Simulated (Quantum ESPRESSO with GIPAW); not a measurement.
# Si₃N₄: ²⁹Si shift tensor and powder pattern

Si₃N₄, cubic, space group I4̄3d (No. 220). The magnetic shielding tensors come from a GIPAW calculation (PBEsol, Quantum ESPRESSO), after the atoms had been relaxed in the given cell. The plot shows what the Si site would give in a powder that doesn't spin, from the shielding tensor alone; couplings to other nuclei are left out, and 0.37 ppm of broadening is added. No reference line is used, so all values count from the isotropic shift.

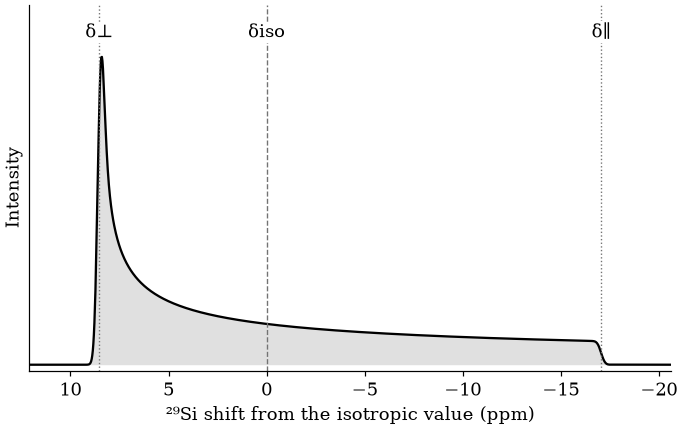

Each Si atom has four N at 1.75 Å. Two of the three principal shifts coincide, so the pattern has one high edge at δ⊥ = 8.5 ppm, where the field lies across the unique axis, and runs out at δ∥ = −17.1 ppm, where it lies along it. Far more crystallites have the axis across the field than along it, which is why the edge at δ⊥ is the high one. The span is 25.6 ppm and the skew 1.00. Fast spinning at the magic angle would gather all this into one line at zero, the mean of the three. NMR of Si₃N₄ has been measured on another structure (P31c).

Measured cost of this study's runs, whether or not they are used above (PBEsol, Si3N4, 14 atoms, k-mesh 4×4×4, cutoff 55 Ry), all on 4 MPI ranks of Arm Neoverse N1, shared host:

| program | run | wall time |
| --- | --- | --- |
| Quantum ESPRESSO's pw.x | SCF | 70 s |
| Quantum ESPRESSO's gipaw.x | NMR shieldings | 9.8 min |

Each time is that of one step. Some steps read the files of earlier runs, which need not all be listed here.

[This study's Quantum ESPRESSO runs used a patched development version (8.0dev).]
